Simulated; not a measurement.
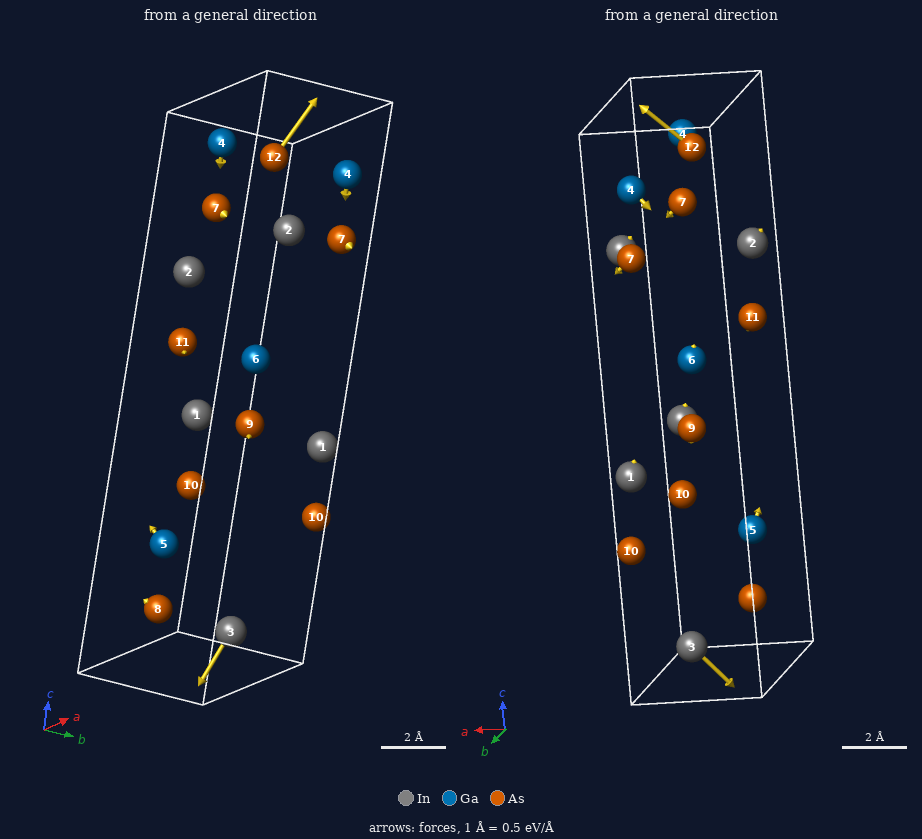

View from two general directions, drawn as a spheres-only model. Lines trace the edges of the simulation cell. The arrows are the computed forces on the atoms.

System: InGaAs$_{2}$. Electronic-structure method: DFT r2SCAN, scalar-relativistic, plane waves, PAW. Parameters: a 500 eV plane-wave basis, a 9×9×2 k-point grid, Gaussian smearing of 0.03 eV, no spin polarisation.

> Do the forces show a relaxed structure?

No. The atoms still feel forces of up to about 0.95 eV/Å, far above a usual threshold of 0.01 to 0.03 eV/Å.

> Name the atom under the greatest force.

As12, about 0.95 eV/Å.

The structure was taken from a structure listed in the Materials Project. The cell was then strained or its atoms displaced on purpose. It was run through an electronic-structure code as a DFT input.

Time and hardware: the r2SCAN single point behind this (12 atoms in its input) needed 92 s of wall time on 2 threads of AMD EPYC 9R45 (Zen 5), with a peak memory of 2.7 GiB. The host was shared with other jobs. The program was a development build.
